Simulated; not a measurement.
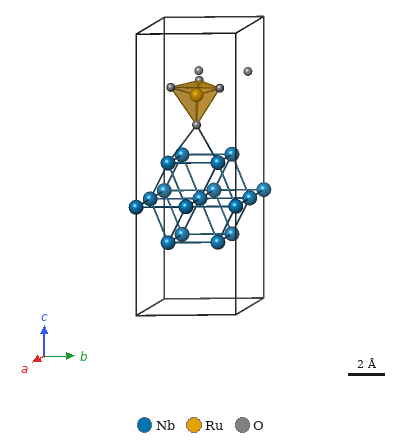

The structure as given in the input (polyhedral view of the cell of the calculation, with the vacuum cut short, seen slightly off an axis; polyhedra are completed across the faces of the cell). An atom can appear more than once, as a periodic image.

**Geometry relaxation of Nb$_{12}$RuO$_{4}$ (part 1 of 3)**

The run: geometry relaxation of Nb$_{12}$RuO$_{4}$ (slab, 17 atoms in the cell). Method and program: DFT PBE+D3(BJ), scalar-relativistic, plane waves, PAW, no spin polarisation.

The structure derives from an entry of the Crystallography Open Database. The input holds or restrains some coordinates. Forces given for the steps count only the free coordinates. It belongs to a series of runs on one base structure; here: 1 RuO4 a cell, donor, over a hollow Nb-Nb-Nb site.

**Log**
```
Engine: dft, aarch64-unknown-linux-gnu
Pseudopotentials: kind: paw
Pseudopotential: Nb, paw, valence charge 13, recommended cutoff 420 eV (normal), Nb.paw
Pseudopotential: Ru, paw, valence charge 16, recommended cutoff 420 eV (normal), Ru.paw
Pseudopotential: O, paw, valence charge 6, recommended cutoff 420 eV (normal), O.paw
Functional definition: PBE
  parameter kappa = 0.804
  parameter beta = 0.06672455060314922
  exchange = pbe_x(kappa = kappa, mu = beta*pi^2/3)
  correlation = pbe_c(beta = beta)
Crystal: 17 atoms, lattice volume = 751.571 Å³
Basis set: ecut = 420 eV, 14699 PW (Γ), exchange–correlation on 80×80×360 points (8 copies of the dense FFT grid, shifted against one another)
Bands: 118, of which v1, the nominal top of the filled ones, is band 98 counted from 1 (97 counted from 0)
Symmetry: 1 space group operations
Space group: P1 (ITA 1), of the structure as read, at distance tolerance 9.1e-5 Å
k-points: 10 of 16 (time reversal used)
Non-local potential: Nb, projectors of the file, l = 0: 3, l = 1: 2, l = 2: 2, l = 3: 1
Non-local potential: Ru, projectors of the file, l = 0: 3, l = 1: 2, l = 2: 2, l = 3: 1
Non-local potential: O, projectors of the file, l = 0: 2, l = 1: 2, l = 2: 1
PAW form: soft (Blöchl's): semilocal exchange-correlation on the pseudo side does not see the compensation charge
PAW one-centre angular grid: Nb, 590 points (default); XC on 64 Gauss nodes
PAW one-centre angular grid: Ru, 590 points (default); XC on 64 Gauss nodes
PAW one-centre angular grid: O, 110 points (default); XC on 64 Gauss nodes
Initial density: superposition of atomic densities (neutral atoms: chi_scale 0, normalization atom), corrected by the library's trained network
Initial wavefunctions: pseudopotential atomic-orbital guess
Functional: x = pbe(κ = 0.804, μ = 0.2195149727645171), c = pbe(β = 0.06672455060314922)
SCF iter   1: F=—  HF=-62769.184580 eV  |F-HF|=—  |Δ(HF+E_count)|=         —  Δρ=8.11e-3  dr2=3.18e0  ethr=1.77e-3  p=-0.302 e·Å  D=-7.27e-2 V/Å  ΔV_dip=1.81 eV  dr2_dipole=8.20e-1  V_vac-E_F(+/−)=6.36/4.55 eV  ⟨swp⟩=9.1  Hψ=5622  notcnv=0
efield: sawtooth ramp at fractional position 0.9861 (placed from the atoms, in the widest stretch of the axis that holds none; the zero of the levels goes with the place), width 0.0400; the density the first Hamiltonian is built on has a dipole p = -0.302 e·Å; the dipole correction subtracts the counter field D = -7.27e-2 V/Å, which shifts the + side's vacuum level by +1.81 eV against the − side's; the planar-averaged density in the ramp window peaks in size at 2.1e-5 e/Å³
preconditioner: auto → LDOS  [metal: Δε(μ)=0.036 eV  Ē_g=5.394 eV  σ=0.100 eV  W_gap=0.20  n_scr=120 (ndim 8)  ℏωp=13.0 eV  f_vac=0.549  D(μ)=12.16/eV (n_scr^D=66)  β→1.0]
SCF iter   2: F=—  HF=-62769.570207 eV  |F-HF|=—  |Δ(HF+E_count)|=   3.86e-1  Δρ=2.87e-2  dr2=4.80e1  ethr=1.62e-3  p=-0.230 e·Å  D=-5.53e-2 V/Å  ΔV_dip=1.38 eV  dr2_dipole=2.04e1  V_vac-E_F(+/−)=6.05/4.68 eV  ⟨swp⟩=2.4  Hψ=1886  notcnv=0  defer=90  recentre
SCF iter   3: F=—  HF=-62769.105851 eV  |F-HF|=—  |Δ(HF+E_count)|=   4.64e-1  Δρ=5.96e-3  dr2=1.94e0  ethr=1.62e-3  p=-0.295 e·Å  D=-7.10e-2 V/Å  ΔV_dip=1.77 eV  dr2_dipole=6.58e-1  V_vac-E_F(+/−)=6.30/4.53 eV  ⟨swp⟩=2.4  Hψ=1879  notcnv=0  defer=1
SCF iter   4: F=—  HF=-62769.046700 eV  |F-HF|=—  |Δ(HF+E_count)|=   5.92e-2  Δρ=3.45e-3  dr2=4.59e-1  ethr=9.89e-4  p=-0.274 e·Å  D=-6.61e-2 V/Å  ΔV_dip=1.64 eV  dr2_dipole=1.72e-1  V_vac-E_F(+/−)=6.16/4.52 eV  ⟨swp⟩=1.1  Hψ=1361  notcnv=0  defer=31
SCF iter   5: F=—  HF=-62769.032537 eV  |F-HF|=—  |Δ(HF+E_count)|=   1.42e-2  Δρ=2.06e-3  dr2=2.54e-1  ethr=2.34e-4  p=-0.273 e·Å  D=-6.57e-2 V/Å  ΔV_dip=1.64 eV  dr2_dipole=1.15e-1  V_vac-E_F(+/−)=6.16/4.52 eV  ⟨swp⟩=2.0  Hψ=1180  notcnv=0  defer=31
SCF iter   6: F=—  HF=-62769.027384 eV  |F-HF|=—  |Δ(HF+E_count)|=   5.15e-3  Δρ=8.64e-4  dr2=4.57e-2  ethr=1.29e-4  p=-0.264 e·Å  D=-6.36e-2 V/Å  ΔV_dip=1.58 eV  dr2_dipole=1.99e-2  V_vac-E_F(+/−)=6.11/4.53 eV  ⟨swp⟩=1.0  Hψ=1089  notcnv=0  defer=31
SCF iter   7: F=—  HF=-62769.026211 eV  |F-HF|=—  |Δ(HF+E_count)|=   1.17e-3  Δρ=2.32e-4  dr2=9.65e-4  ethr=2.33e-5  p=-0.257 e·Å  D=-6.20e-2 V/Å  ΔV_dip=1.54 eV  dr2_dipole=2.11e-4  V_vac-E_F(+/−)=6.08/4.54 eV  ⟨swp⟩=1.3  Hψ=1156  notcnv=0  defer=31
SCF iter   8: F=—  HF=-62769.026499 eV  |F-HF|=—  |Δ(HF+E_count)|=   2.88e-4  Δρ=1.10e-4  dr2=4.31e-4  ethr=4.92e-7  p=-0.257 e·Å  D=-6.18e-2 V/Å  ΔV_dip=1.54 eV  dr2_dipole=1.37e-4  V_vac-E_F(+/−)=6.08/4.54 eV  ⟨swp⟩=2.1  Hψ=1600  notcnv=0  defer=50
SCF iter   9: F=—  HF=-62769.026532 eV  |F-HF|=—  |Δ(HF+E_count)|=   3.27e-5  Δρ=3.45e-5  dr2=4.67e-5  ethr=2.20e-7  p=-0.257 e·Å  D=-6.18e-2 V/Å  ΔV_dip=1.54 eV  dr2_dipole=1.74e-5  V_vac-E_F(+/−)=6.08/4.54 eV  ⟨swp⟩=1.1  Hψ=1090  notcnv=0  defer=50
SCF iter  10: F=-62769.026545 eV  HF=-62769.026543 eV  |F-HF|=1.07e-6  |Δ(HF+E_count)|=   1.19e-5  Δρ=5.43e-6  dr2=3.70e-7  ethr=2.04e-8  p=-0.257 e·Å  D=-6.18e-2 V/Å  ΔV_dip=1.54 eV  dr2_dipole=2.25e-9  V_vac-E_F(+/−)=6.08/4.54 eV  ⟨swp⟩=36.9  Hψ=12370  notcnv=0
SCF 1 converged in 10 iterations: F = -62769.026545 eV  dr2 = 3.70e-7
  greatest PAW one-centre occupation: 0.998 electrons in one spin orbital (limit 2), on the Nb atom at site 6 (counted from 0), in its partial waves of l = 0
relax step   1: F+E_penalty+E_count = -62769.02654454 eV  Δ(F+E_penalty+E_count) = +0.000e0 eV  max|allowed force component| = 3.471e0 eV/Å  Δτ_max = 0.0000 Å  (10 SCF iters, dr2 threshold 4.00e-5 eV, accepted)
Initial density: handed on by an earlier stage of this run
Initial wavefunctions: those handed on with the density
iter 1 solved again at ethr=2.93e-3 eV; its pass at ethr=3.10e-3 eV (dr2=5.74e0 eV) is discarded
SCF iter   1: F=—  HF=-62769.839634 eV  |F-HF|=—  |Δ(HF+E_count)|=         —  Δρ=1.34e-2  dr2=5.83e0  ethr=2.93e-3  p=-0.257 e·Å  D=-6.18e-2 V/Å  ΔV_dip=1.54 eV  dr2_dipole=2.21e0  V_vac-E_F(+/−)=6.11/4.57 eV  ⟨swp⟩=1.0  Hψ=4755  notcnv=0  defer=15
efield: sawtooth ramp at fractional position 0.9861 (handed on by an earlier solve), width 0.0400; the density the first Hamiltonian is built on has a dipole p = -0.257 e·Å; the dipole correction subtracts the counter field D = -6.18e-2 V/Å, which shifts the + side's vacuum level by +1.54 eV against the − side's; the planar-averaged density in the ramp window peaks in size at 9.0e-7 e/Å³
preconditioner: auto → LDOS  [metal: Δε(μ)=0.039 eV  Ē_g=5.078 eV  σ=0.100 eV  W_gap=0.22  n_scr=120 (ndim 8)  ℏωp=12.8 eV  f_vac=0.548  D(μ)=18.77/eV (n_scr^D=116)  β→1.0]
SCF iter   2: F=—  HF=-62769.656227 eV  |F-HF|=—  |Δ(HF+E_count)|=   1.83e-1  Δρ=6.24e-3  dr2=3.45e-1  ethr=2.93e-3  p=-0.265 e·Å  D=-6.38e-2 V/Å  ΔV_dip=1.59 eV  dr2_dipole=3.67e-4  V_vac-E_F(+/−)=6.16/4.58 eV  ⟨swp⟩=2.1  Hψ=2069  notcnv=0  defer=15
SCF iter   3: F=—  HF=-62769.614819 eV  |F-HF|=—  |Δ(HF+E_count)|=   4.14e-2  Δρ=3.48e-3  dr2=1.34e-1  ethr=1.76e-4  p=-0.260 e·Å  D=-6.25e-2 V/Å  ΔV_dip=1.56 eV  dr2_dipole=1.60e-2  V_vac-E_F(+/−)=6.09/4.54 eV  ⟨swp⟩=3.0  Hψ=2753  notcnv=0  defer=86
SCF iter   4: F=—  HF=-62769.592360 eV  |F-HF|=—  |Δ(HF+E_count)|=   2.25e-2  Δρ=1.08e-3  dr2=2.22e-2  ethr=6.86e-5  p=-0.262 e·Å  D=-6.31e-2 V/Å  ΔV_dip=1.57 eV  dr2_dipole=4.55e-3  V_vac-E_F(+/−)=6.11/4.54 eV  ⟨swp⟩=2.0  Hψ=1970  notcnv=0  defer=86
SCF iter   5: F=—  HF=-62769.590254 eV  |F-HF|=—  |Δ(HF+E_count)|=   2.11e-3  Δρ=2.94e-4  dr2=1.61e-3  ethr=1.13e-5  p=-0.262 e·Å  D=-6.30e-2 V/Å  ΔV_dip=1.57 eV  dr2_dipole=3.87e-4  V_vac-E_F(+/−)=6.11/4.54 eV  ⟨swp⟩=2.0  Hψ=1721  notcnv=0  defer=87
SCF iter   6: F=-62769.590311 eV  HF=-62769.590339 eV  |F-HF|=2.83e-5  |Δ(HF+E_count)|=   8.51e-5  Δρ=9.38e-5  dr2=9.68e-5  ethr=5.10e-8  p=-0.261 e·Å  D=-6.29e-2 V/Å  ΔV_dip=1.57 eV  dr2_dipole=8.15e-8  V_vac-E_F(+/−)=6.10/4.54 eV  ⟨swp⟩=38.2  Hψ=14470  notcnv=0
SCF 2 converged in 6 iterations: F = -62769.590311 eV  dr2 = 9.68e-5
relax step   2: F+E_penalty+E_count = -62769.59031109 eV  Δ(F+E_penalty+E_count) = -5.638e-1 eV  max|allowed force component| = 3.272e0 eV/Å  Δτ_max = 0.1941 Å  (6 SCF iters, dr2 threshold 1.00e-4 eV, accepted)
[... from here on the SCF iterations and repeated set-up lines of each step are left out, up to the last step ...]
SCF 3 converged in 7 iterations: F = -62769.993349 eV  dr2 = 6.51e-5
relax step   3: F+E_penalty+E_count = -62769.99334861 eV  Δ(F+E_penalty+E_count) = -4.030e-1 eV  max|allowed force component| = 2.434e0 eV/Å  Δτ_max = 0.1945 Å  (7 SCF iters, dr2 threshold 1.00e-4 eV, accepted)
SCF 4 converged in 7 iterations: F = -62770.392573 eV  dr2 = 3.74e-5
relax step   4: F+E_penalty+E_count = -62770.39257348 eV  Δ(F+E_penalty+E_count) = -3.992e-1 eV  max|allowed force component| = 9.636e-1 eV/Å  Δτ_max = 0.1965 Å  (7 SCF iters, dr2 threshold 1.00e-4 eV, accepted)
SCF 5 converged in 8 iterations: F = -62770.727325 eV  dr2 = 7.46e-5
relax step   5: F+E_penalty+E_count = -62770.72732534 eV  Δ(F+E_penalty+E_count) = -3.348e-1 eV  max|allowed force component| = 3.425e-1 eV/Å  Δτ_max = 0.1948 Å  (8 SCF iters, dr2 threshold 1.00e-4 eV, accepted)
SCF 6 converged in 10 iterations: F = -62770.898697 eV  dr2 = 4.18e-6
relax step   6: F+E_penalty+E_count = -62770.89869717 eV  Δ(F+E_penalty+E_count) = -1.714e-1 eV  max|allowed force component| = 2.881e-1 eV/Å  Δτ_max = 0.2000 Å  (10 SCF iters, dr2 threshold 1.48e-5 eV, accepted)
SCF 7 converged in 11 iterations: F = -62771.045062 eV  dr2 = 8.24e-6
relax step   7: F+E_penalty+E_count = -62771.04506199 eV  Δ(F+E_penalty+E_count) = -1.464e-1 eV  max|allowed force component| = 2.102e-1 eV/Å  Δτ_max = 0.1948 Å  (11 SCF iters, dr2 threshold 1.05e-5 eV, accepted)
SCF 8 converged in 11 iterations: F = -62771.113864 eV  dr2 = 2.34e-6
relax step   8: F+E_penalty+E_count = -62771.11386381 eV  Δ(F+E_penalty+E_count) = -6.880e-2 eV  max|allowed force component| = 1.980e-1 eV/Å  Δτ_max = 0.1950 Å  (11 SCF iters, dr2 threshold 2.35e-5 eV, accepted)
SCF 9 converged in 10 iterations: F = -62771.182865 eV  dr2 = 4.93e-6
relax step   9: F+E_penalty+E_count = -62771.18286516 eV  Δ(F+E_penalty+E_count) = -6.900e-2 eV  max|allowed force component| = 4.470e-1 eV/Å  Δτ_max = 0.1946 Å  (10 SCF iters, dr2 threshold 2.09e-5 eV, accepted)
SCF 10 converged in 8 iterations: F = -62771.290271 eV  dr2 = 2.57e-5
relax step  10: F+E_penalty+E_count = -62771.29027145 eV  Δ(F+E_penalty+E_count) = -1.074e-1 eV  max|allowed force component| = 4.634e-1 eV/Å  Δτ_max = 0.1951 Å  (8 SCF iters, dr2 threshold 1.00e-4 eV, accepted)
SCF 11 converged in 7 iterations: F = -62771.436913 eV  dr2 = 4.68e-6
relax step  11: F+E_penalty+E_count = -62771.43691291 eV  Δ(F+E_penalty+E_count) = -1.466e-1 eV  max|allowed force component| = 5.043e-1 eV/Å  Δτ_max = 0.1951 Å  (7 SCF iters, dr2 threshold 1.00e-4 eV, accepted)
SCF 12 converged in 6 iterations: F = -62771.631108 eV  dr2 = 1.07e-5
relax step  12: F+E_penalty+E_count = -62771.63110766 eV  Δ(F+E_penalty+E_count) = -1.942e-1 eV  max|allowed force component| = 5.464e-1 eV/Å  Δτ_max = 0.1984 Å  (6 SCF iters, dr2 threshold 1.00e-4 eV, accepted)
SCF 13 converged in 5 iterations: F = -62771.916248 eV  dr2 = 3.64e-5
relax step  13: F+E_penalty+E_count = -62771.91624779 eV  Δ(F+E_penalty+E_count) = -2.851e-1 eV  max|allowed force component| = 8.705e-1 eV/Å  Δτ_max = 0.1950 Å  (5 SCF iters, dr2 threshold 1.00e-4 eV, accepted)
SCF 14 converged in 6 iterations: F = -62772.326664 eV  dr2 = 1.84e-5
relax step  14: F+E_penalty+E_count = -62772.32666410 eV  Δ(F+E_penalty+E_count) = -4.104e-1 eV  max|allowed force component| = 1.344e0 eV/Å  Δτ_max = 0.1947 Å  (6 SCF iters, dr2 threshold 1.00e-4 eV, accepted)
SCF 15 converged in 8 iterations: F = -62772.829772 eV  dr2 = 1.08e-5
relax step  15: F+E_penalty+E_count = -62772.82977157 eV  Δ(F+E_penalty+E_count) = -5.031e-1 eV  max|allowed force component| = 1.302e0 eV/Å  Δτ_max = 0.1952 Å  (8 SCF iters, dr2 threshold 1.00e-4 eV, accepted)
SCF 16 converged in 8 iterations: F = -62773.050880 eV  dr2 = 2.98e-5
relax step  16: F+E_penalty+E_count = -62773.05088047 eV  Δ(F+E_penalty+E_count) = -2.211e-1 eV  max|allowed force component| = 1.569e0 eV/Å  Δτ_max = 0.1903 Å  (8 SCF iters, dr2 threshold 1.00e-4 eV, accepted)
SCF 17 converged in 9 iterations: F = -62773.302638 eV  dr2 = 7.31e-6
relax step  17: F+E_penalty+E_count = -62773.30263772 eV  Δ(F+E_penalty+E_count) = -2.518e-1 eV  max|allowed force component| = 5.887e-1 eV/Å  Δτ_max = 0.1971 Å  (9 SCF iters, dr2 threshold 1.00e-4 eV, accepted)
SCF 18 converged in 9 iterations: F = -62773.441715 eV  dr2 = 4.01e-6
relax step  18: F+E_penalty+E_count = -62773.44171531 eV  Δ(F+E_penalty+E_count) = -1.391e-1 eV  max|allowed force component| = 4.524e-1 eV/Å  Δτ_max = 0.2000 Å  (9 SCF iters, dr2 threshold 4.88e-5 eV, accepted)
SCF 19 converged in 9 iterations: F = -62773.604807 eV  dr2 = 1.32e-5
relax step  19: F+E_penalty+E_count = -62773.60480685 eV  Δ(F+E_penalty+E_count) = -1.631e-1 eV  max|allowed force component| = 4.326e-1 eV/Å  Δτ_max = 0.1957 Å  (9 SCF iters, dr2 threshold 2.88e-5 eV, accepted)
SCF 20 converged in 8 iterations: F = -62773.770267 eV  dr2 = 6.94e-5
relax step  20: F+E_penalty+E_count = -62773.77026749 eV  Δ(F+E_penalty+E_count) = -1.655e-1 eV  max|allowed force component| = 3.241e-1 eV/Å  Δτ_max = 0.1934 Å  (8 SCF iters, dr2 threshold 1.00e-4 eV, accepted)
SCF 21 converged in 9 iterations: F = -62773.951468 eV  dr2 = 3.37e-5
relax step  21: F+E_penalty+E_count = -62773.95146820 eV  Δ(F+E_penalty+E_count) = -1.812e-1 eV  max|allowed force component| = 4.737e-1 eV/Å  Δτ_max = 0.1975 Å  (9 SCF iters, dr2 threshold 5.90e-5 eV, accepted)
SCF 22 converged in 7 iterations: F = -62774.192239 eV  dr2 = 1.67e-5
relax step  22: F+E_penalty+E_count = -62774.19223912 eV  Δ(F+E_penalty+E_count) = -2.408e-1 eV  max|allowed force component| = 6.063e-1 eV/Å  Δτ_max = 0.1948 Å  (7 SCF iters, dr2 threshold 1.00e-4 eV, accepted)
SCF 23 converged in 7 iterations: F = -62774.425149 eV  dr2 = 4.16e-5
relax step  23: F+E_penalty+E_count = -62774.42514894 eV  Δ(F+E_penalty+E_count) = -2.329e-1 eV  max|allowed force component| = 4.895e-1 eV/Å  Δτ_max = 0.1968 Å  (7 SCF iters, dr2 threshold 1.00e-4 eV, accepted)
SCF 24 converged in 6 iterations: F = -62774.579863 eV  dr2 = 9.66e-5
relax step  24: F+E_penalty+E_count = -62774.57986349 eV  Δ(F+E_penalty+E_count) = -1.547e-1 eV  max|allowed force component| = 4.579e-1 eV/Å  Δτ_max = 0.1950 Å  (6 SCF iters, dr2 threshold 1.00e-4 eV, accepted)
SCF 25 converged in 6 iterations: F = -62774.723687 eV  dr2 = 4.42e-5
relax step  25: F+E_penalty+E_count = -62774.72368742 eV  Δ(F+E_penalty+E_count) = -1.438e-1 eV  max|allowed force component| = 5.790e-1 eV/Å  Δτ_max = 0.1963 Å  (6 SCF iters, dr2 threshold 1.00e-4 eV, accepted)
SCF 26 converged in 6 iterations: F = -62774.914506 eV  dr2 = 1.80e-5
relax step  26: F+E_penalty+E_count = -62774.91450607 eV  Δ(F+E_penalty+E_count) = -1.908e-1 eV  max|allowed force component| = 7.032e-1 eV/Å  Δτ_max = 0.1976 Å  (6 SCF iters, dr2 threshold 1.00e-4 eV, accepted)
SCF 27 converged in 6 iterations: F = -62775.113244 eV  dr2 = 3.15e-5
relax step  27: F+E_penalty+E_count = -62775.11324357 eV  Δ(F+E_penalty+E_count) = -1.987e-1 eV  max|allowed force component| = 7.188e-1 eV/Å  Δτ_max = 0.1953 Å  (6 SCF iters, dr2 threshold 1.00e-4 eV, accepted)
SCF 28 converged in 7 iterations: F = -62775.247200 eV  dr2 = 2.04e-6
relax step  28: F+E_penalty+E_count = -62775.24719970 eV  Δ(F+E_penalty+E_count) = -1.340e-1 eV  max|allowed force component| = 6.010e-1 eV/Å  Δτ_max = 0.1959 Å  (7 SCF iters, dr2 threshold 1.00e-4 eV, accepted)
SCF 29 converged in 6 iterations: F = -62775.401593 eV  dr2 = 1.36e-5
relax step  29: F+E_penalty+E_count = -62775.40159342 eV  Δ(F+E_penalty+E_count) = -1.544e-1 eV  max|allowed force component| = 1.156e0 eV/Å  Δτ_max = 0.1906 Å  (6 SCF iters, dr2 threshold 1.00e-4 eV, accepted)
SCF 30 converged in 5 iterations: F = -62775.584779 eV  dr2 = 8.60e-5
relax step  30: F+E_penalty+E_count = -62775.58477894 eV  Δ(F+E_penalty+E_count) = -1.832e-1 eV  max|allowed force component| = 1.813e0 eV/Å  Δτ_max = 0.1949 Å  (5 SCF iters, dr2 threshold 1.00e-4 eV, accepted)
SCF 31 converged in 5 iterations: F = -62775.862371 eV  dr2 = 7.67e-5
relax step  31: F+E_penalty+E_count = -62775.86237069 eV  Δ(F+E_penalty+E_count) = -2.776e-1 eV  max|allowed force component| = 5.223e-1 eV/Å  Δτ_max = 0.1950 Å  (5 SCF iters, dr2 threshold 1.00e-4 eV, accepted)
SCF 32 converged in 6 iterations: F = -62776.082372 eV  dr2 = 4.87e-6
relax step  32: F+E_penalty+E_count = -62776.08237249 eV  Δ(F+E_penalty+E_count) = -2.200e-1 eV  max|allowed force component| = 1.121e0 eV/Å  Δτ_max = 0.1927 Å  (6 SCF iters, dr2 threshold 2.26e-5 eV, accepted)
SCF 33 converged in 6 iterations: F = -62776.289098 eV  dr2 = 1.47e-5
relax step  33: F+E_penalty+E_count = -62776.28909793 eV  Δ(F+E_penalty+E_count) = -2.067e-1 eV  max|allowed force component| = 7.075e-1 eV/Å  Δτ_max = 0.1947 Å  (6 SCF iters, dr2 threshold 1.00e-4 eV, accepted)
SCF 34 converged in 5 iterations: F = -62776.416019 eV  dr2 = 2.82e-5
relax step  34: F+E_penalty+E_count = -62776.41601945 eV  Δ(F+E_penalty+E_count) = -1.269e-1 eV  max|allowed force component| = 3.702e-1 eV/Å  Δτ_max = 0.1949 Å  (5 SCF iters, dr2 threshold 1.00e-4 eV, accepted)
SCF 35 converged in 6 iterations: F = -62776.501825 eV  dr2 = 3.69e-6
relax step  35: F+E_penalty+E_count = -62776.50182473 eV  Δ(F+E_penalty+E_count) = -8.581e-2 eV  max|allowed force component| = 4.686e-1 eV/Å  Δτ_max = 0.2000 Å  (6 SCF iters, dr2 threshold 3.75e-5 eV, accepted)
SCF 36 converged in 5 iterations: F = -62776.590838 eV  dr2 = 3.20e-5
```

The PBE+D3(BJ) relaxation behind this (17 atoms in its input) took 27 min on 4 threads of Arm Neoverse V1, with a peak memory of 2.4 GiB. The command was `dft run input.yaml --threads 4 --pin off --max-ram 10240MiB --backend cpu --events-out ev --progress --plain --runs-dir out`. The host was shared, so the time is rough. The program was a development build.
